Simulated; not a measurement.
# CH6HfO3Se: one molecule under many settings

How do the results and run time of CH6HfO3Se respond when the settings are drawn wide?

The runs use an electronic-structure code, Gaussian basis; the settings change from run to run.

1 further run of the same task is left out (it didn't finish).

## (1) The molecule

The structure was relaxed beforehand with PBE0-D4 in a triple-zeta def2 set. Hf takes a core potential in def2 sets; no spin-orbit term is included.

12 atoms, charge 0, spin multiplicity 1.

Atoms are counted from 1 here; the program's logs count them from 0.

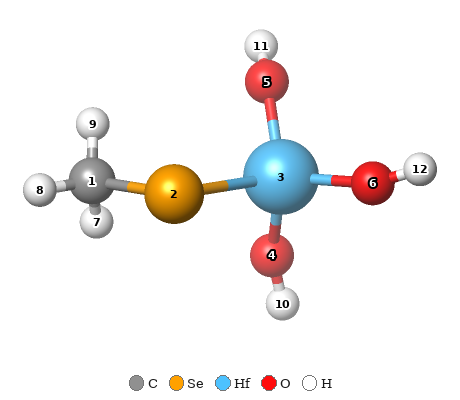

The geometry (carbon grey, selenium orange, hafnium blue, oxygen red, hydrogen white); atoms are numbered from 1 in the order of the file.

## (2) wB97X-V/ANO-RCC-VTZP

Set apart from the defaults: charge -1, multiplicity 2, atoms shaken by 0.15 Å.

in.yaml reads:

```yaml
crystal:
  periodic: [false, false, false]
  atoms:
    - {symbol: C, position_ang: [0.116236, -2.345289, -0.183913]}
    - {symbol: Se, position_ang: [1.550332, -1.142269, 0.498239]}
    - {symbol: Hf, position_ang: [-0.111954, 0.859441, 0.074892]}
    - {symbol: O, position_ang: [-0.441015, 0.974655, -1.547822]}
    - {symbol: O, position_ang: [-1.531898, 0.806483, 0.718353]}
    - {symbol: O, position_ang: [1.245402, 2.400170, 0.860532]}
    - {symbol: H, position_ang: [-0.408356, -2.110549, -1.115218]}
    - {symbol: H, position_ang: [0.872164, -3.306627, -0.112860]}
    - {symbol: H, position_ang: [-0.497773, -2.212959, 0.734523]}
    - {symbol: H, position_ang: [-0.089376, 1.404328, -2.693137]}
    - {symbol: H, position_ang: [-2.494258, 0.700056, 1.341030]}
    - {symbol: H, position_ang: [1.401198, 3.361911, 1.131807]}
basis:
  gaussian: {orbitals: ANO-RCC-VTZP}
total_charge: -1
magnetization: {spin_polarized: true, initial_magnetization: 1}
hamiltonian: {xc: {name: wB97X-V}}
```

On the command line:

```sh
dft run in.yaml --threads 2 --pin off --events-out ev --progress --plain --max-ram 32768MiB --backend cuda --devices 0, --max-vram 18GiB
```

Standard output:

```text
Functional definition: wB97X-V
  name "wB97X-V"
  cite "Mardirossian & Head-Gordon, Phys. Chem. Chem. Phys. 16, 9904 (2014) doi:10.1039/C3CP54374A"
  cite "Becke, J. Chem. Phys. 107, 8554 (1997) doi:10.1063/1.475007"
  cite "Vydrov & Van Voorhis, J. Chem. Phys. 133, 244103 (2010) doi:10.1063/1.3521275"
  parameter omega = 0.3/bohr
  parameter cx = 0.167
  parameter cx1 = 0.603
  parameter cx2 = 1.194
  parameter css0 = 0.556
  parameter css1 = -0.257
  parameter cos0 = 1.219
  parameter cos1 = -1.850
  parameter b = 6.0
  parameter c = 0.01
  exchange = spin_sum(e_x_unif_sr(omega)*poly(b97_u_x, 1 - cx, cx1, cx2)) + cx*exact_x_sr(omega) + exact_x_lr(omega)
  correlation = spin_sum(e_c_pw_same_spin*poly(b97_u_same, css0, css1))
      + integral(e_c_pw_opposite_spin*poly(b97_u_opposite, cos0, cos1)) + vv10(b, c)
2826 factors; their error is unknown
539 factors; integrals over basis functions are off by at most 7.8e-6 eV
mean field evaluation 1: about -483736.6872 eV, gradient 5.7e1 eV
mean field evaluation 2: about -483729.7198 eV, gradient 8.9e1 eV
mean field evaluation 4: about -483745.8200 eV, gradient 3.8e0 eV
mean field evaluation 8: about -483746.1074 eV, gradient 5.5e-1 eV
mean field evaluation 16: about -483746.8376 eV, gradient 6.2e-2 eV
mean field evaluation 32: about -483746.8377 eV, gradient 2.2e-5 eV
mean field -483746.83767519 eV, -17777.3683891798 hartree, gradient 2.2e-5 eV, S^2 0.751251; 2 other end points of the search recorded, 0 dependent functions left out
reference -483746.83767350 eV, -17777.3683891177 hartree; 72, 71 occupied and 279, 280 virtual orbitals, 2826 factors
Total energy: -483746.83767350 eV, -17777.3683891177 hartree
Relativity: scalar
```

Run time: 26 s. Hardware: 1 × H100 (card shared with other runs) with 2 threads of AMD EPYC 7R13, shared host; peak host memory 1.4 GiB.

⟨S²⟩ 0.751.

## (3) BHLYP/def2-SVPD

This run has charge -1, multiplicity 2, atoms shaken by 0.15 Å, D3(BJ) with three-body dispersion, high accuracy.

in.yaml reads:

```yaml
crystal:
  periodic: [false, false, false]
  atoms:
    - {symbol: C, position_ang: [0.510933, -2.168456, 0.004728]}
    - {symbol: Se, position_ang: [1.720696, -1.107705, 0.615946]}
    - {symbol: Hf, position_ang: [0.073659, 1.616114, 0.104039]}
    - {symbol: O, position_ang: [-0.407909, 1.170201, -1.806258]}
    - {symbol: O, position_ang: [-1.506635, 0.941485, 1.036266]}
    - {symbol: O, position_ang: [1.040632, 2.613012, 0.749282]}
    - {symbol: H, position_ang: [0.076627, -1.897763, -1.009652]}
    - {symbol: H, position_ang: [0.676669, -2.973929, -0.102247]}
    - {symbol: H, position_ang: [-0.432143, -2.285226, 0.621350]}
    - {symbol: H, position_ang: [-0.100483, 1.333355, -2.470910]}
    - {symbol: H, position_ang: [-2.419139, 0.699501, 0.988662]}
    - {symbol: H, position_ang: [1.239680, 3.209968, 1.246329]}
basis:
  gaussian: {orbitals: def2-SVPD}
total_charge: -1
magnetization: {spin_polarized: true, initial_magnetization: 1}
hamiltonian: {xc: {name: BHLYP}, dispersion: d3bjatm}
accuracy: high
output: {forces: true}
```

On the command line:

```sh
dft run in.yaml --threads 2 --pin off --events-out ev --progress --plain --max-ram 32768MiB --backend cpu
```

Standard output, shortened:

```text
Functional definition: BHLYP
  name "BHLYP"
  cite "Becke, J. Chem. Phys. 98, 1372 (1993) doi:10.1063/1.464304"
  cite "Becke, Phys. Rev. A 38, 3098 (1988) doi:10.1103/PhysRevA.38.3098"
  cite "Lee, Yang & Parr, Phys. Rev. B 37, 785 (1988) doi:10.1103/PhysRevB.37.785"
[...]
4133 factors; integrals over basis functions are off by at most 4.8e-9 eV
[...]
mean field -73907.71793511 eV, -2716.0585376649 hartree, gradient 9.8e-8 eV, S^2 0.752089; 2 other end points of the search recorded, 0 dependent functions left out
[...]
reference -73907.71796533 eV, -2716.0585387755 hartree; 42, 41 occupied and 171, 172 virtual orbitals, 4133 factors
Total energy: -73908.14884978 eV, -2716.0743734869 hartree
Atom 0 at     0.510933    -2.168456     0.004728 Å, force   -11.338415    14.946722    -0.685157 eV/Å
Atom 1 at     1.720696    -1.107705     0.615946 Å, force     4.523315     4.817431     2.278706 eV/Å
Atom 2 at     0.073659     1.616114     0.104039 Å, force   -18.940271   -21.042306   -13.114169 eV/Å
Atom 3 at    -0.407909     1.170201    -1.806258 Å, force    -9.003735    -4.906581    21.035613 eV/Å
Atom 4 at    -1.506635     0.941485     1.036266 Å, force    -0.553158    -0.006644     0.955053 eV/Å
Atom 5 at     1.040632     2.613012     0.749282 Å, force    14.733565     8.729655     4.129219 eV/Å
Atom 6 at     0.076627    -1.897763    -1.009652 Å, force     0.465491     0.155351     0.914991 eV/Å
Atom 7 at     0.676669    -2.973929    -0.102247 Å, force     5.374525   -19.718639    -2.455757 eV/Å
Atom 8 at    -0.432143    -2.285226     0.621350 Å, force     0.642593     0.703452    -0.195802 eV/Å
Atom 9 at    -0.100483     1.333355    -2.470910 Å, force     9.673126     5.205077   -21.741947 eV/Å
Atom 10 at    -2.419139     0.699501     0.988662 Å, force     0.041305     0.008126     0.026212 eV/Å
Atom 11 at     1.239680     3.209968     1.246329 Å, force     4.381660    11.108357     8.853038 eV/Å
Dipole moment:    -0.026115     0.485002     0.086864 e Å
```

Wall time 62 s (2 threads of AMD EPYC 7R13, shared host); peak memory 2 GiB.

Largest force 31.201 eV/Å, ⟨S²⟩ 0.752.

## (4) PBE0-DH/def2-SVPD

Options: atoms shaken by 0.03 Å, a grid of angular degree 23, relativity set to scalar.

in.yaml reads:

```yaml
crystal:
  periodic: [false, false, false]
  atoms:
    - {symbol: C, position_ang: [0.294940, -2.307217, -0.092461]}
    - {symbol: Se, position_ang: [1.591931, -0.943400, 0.606047]}
    - {symbol: Hf, position_ang: [0.068963, 1.076350, 0.145601]}
    - {symbol: O, position_ang: [-0.247308, 1.162047, -1.746376]}
    - {symbol: O, position_ang: [-1.582978, 0.810535, 1.055887]}
    - {symbol: O, position_ang: [1.046090, 2.652709, 0.801673]}
    - {symbol: H, position_ang: [0.061459, -2.112712, -1.121660]}
    - {symbol: H, position_ang: [0.795188, -3.265661, -0.065551]}
    - {symbol: H, position_ang: [-0.562822, -2.310502, 0.541802]}
    - {symbol: H, position_ang: [-0.119650, 1.398238, -2.588567]}
    - {symbol: H, position_ang: [-2.502210, 0.720376, 1.244476]}
    - {symbol: H, position_ang: [1.263560, 3.284138, 1.333191]}
basis:
  gaussian: {orbitals: def2-SVPD, final_grid: {core_spheres: 8, valence_spheres: 7, degree: 23}}
hamiltonian: {xc: {name: PBE0-DH}, pseudopotentials: {relativity: scalar}}
```

The command is unchanged.

Standard output, shortened:

```text
Functional definition: PBE0-DH
  name "PBE0-DH"
  cite "Brémond & Adamo, J. Chem. Phys. 135, 024106 (2011) doi:10.1063/1.3604569"
  cite "Perdew, Burke & Ernzerhof, Phys. Rev. Lett. 77, 3865 (1996) doi:10.1103/PhysRevLett.77.3865"
[...]
2050 factors; integrals over basis functions are off by at most 1.2e-3 eV
[...]
mean field -74501.11360939 eV, -2737.8654264766 hartree, gradient 3.9e-6 eV, S^2 0.000000; 0 other end points of the search recorded, 0 dependent functions left out
13 core orbitals not correlated: weight in the atoms' cores, before any rotation towards them, 1.000 or more for the frozen orbitals, at most 0.000 for the correlated occupied ones
reference -74501.11364387 eV, -2737.8654277437 hartree; 28, 28 occupied and 172, 172 virtual orbitals, 2050 factors
second order -41.53099868 eV of doubles, -0.00000000 eV of singles
Total energy: -74506.30501870 eV, -2738.0562072500 hartree
Relativity: scalar
```

Wall time 11 s (2 threads of AMD EPYC 7R13, shared host); peak memory 0.79 GiB.

## (5) B3LYP/def2-SVPD

Set apart from the defaults: charge +1, multiplicity 2, restricted open-shell orbitals, D4 dispersion.

in.yaml reads:

```yaml
crystal:
  periodic: [false, false, false]
  atoms:
    - {symbol: C, position_ang: [0.309637, -2.321337, -0.087089]}
    - {symbol: Se, position_ang: [1.603909, -0.991223, 0.576244]}
    - {symbol: Hf, position_ang: [0.065547, 1.058099, 0.146091]}
    - {symbol: O, position_ang: [-0.302260, 1.144435, -1.742895]}
    - {symbol: O, position_ang: [-1.589519, 0.771400, 1.082607]}
    - {symbol: O, position_ang: [1.048122, 2.581311, 0.771470]}
    - {symbol: H, position_ang: [0.026631, -2.101904, -1.115156]}
    - {symbol: H, position_ang: [0.807438, -3.288740, -0.052091]}
    - {symbol: H, position_ang: [-0.570599, -2.344792, 0.552444]}
    - {symbol: H, position_ang: [-0.135738, 1.434553, -2.634113]}
    - {symbol: H, position_ang: [-2.526760, 0.698135, 1.228075]}
    - {symbol: H, position_ang: [1.263592, 3.360072, 1.274423]}
basis:
  gaussian: {orbitals: def2-SVPD}
total_charge: 1
magnetization: {spin_polarized: false, initial_magnetization: 1}
hamiltonian: {xc: {name: B3LYP}, dispersion: d4}
output: {forces: true}
```

Launched as before.

Standard output, shortened:

```text
Functional definition: B3LYP
  name "B3LYP"
  cite "Stephens, Devlin, Chabalowski & Frisch, J. Phys. Chem. 98, 11623 (1994) doi:10.1021/j100096a001"
  cite "Becke, Phys. Rev. A 38, 3098 (1988) doi:10.1103/PhysRevA.38.3098"
  cite "Lee, Yang & Parr, Phys. Rev. B 37, 785 (1988) doi:10.1103/PhysRevB.37.785"
  cite "Vosko, Wilk & Nusair, Can. J. Phys. 58, 1200 (1980) doi:10.1139/p80-159"
[...]
2050 factors; integrals over basis functions are off by at most 1.2e-3 eV
[...]
mean field -73919.42884844 eV, -2716.4889057918 hartree, gradient 2.5e-5 eV, S^2 0.750000; 2 other end points of the search recorded, 0 dependent functions left out
[...]
reference -73919.42920440 eV, -2716.4889188730 hartree; 41, 40 occupied and 172, 173 virtual orbitals, 2050 factors
Total energy: -73919.82836327 eV, -2716.5035876909 hartree
[...]
Atom 2 at     0.065547     1.058099     0.146091 Å, force    -1.657607     2.296245    -0.414798 eV/Å
Atom 3 at    -0.302260     1.144435    -1.742895 Å, force     0.377231    -0.477445     0.630139 eV/Å
Atom 4 at    -1.589519     0.771400     1.082607 Å, force     0.822014    -0.235400    -0.142853 eV/Å
Atom 5 at     1.048122     2.581311     0.771470 Å, force    -0.128514    -0.760119    -0.185058 eV/Å
Atom 6 at     0.026631    -2.101904    -1.115156 Å, force    -0.114319     0.271544    -0.323449 eV/Å
Atom 7 at     0.807438    -3.288740    -0.052091 Å, force     0.128019    -0.208996     0.035719 eV/Å
Atom 8 at    -0.570599    -2.344792     0.552444 Å, force    -0.315010     0.183152     0.271039 eV/Å
Atom 9 at    -0.135738     1.434553    -2.634113 Å, force    -0.062157     0.232227    -0.512978 eV/Å
Atom 10 at    -2.526760     0.698135     1.228075 Å, force    -0.526994     0.025381     0.154990 eV/Å
Atom 11 at     1.263592     3.360072     1.274423 Å, force     0.149817     0.469533     0.206149 eV/Å
Dipole moment:     0.030689    -0.609494    -0.070870 e Å
```

Run time: 24 s. Hardware: 2 threads of AMD EPYC 7R13, shared host; peak memory 1.2 GiB.

Largest force 2.862 eV/Å.

[end of part 1 of 2]
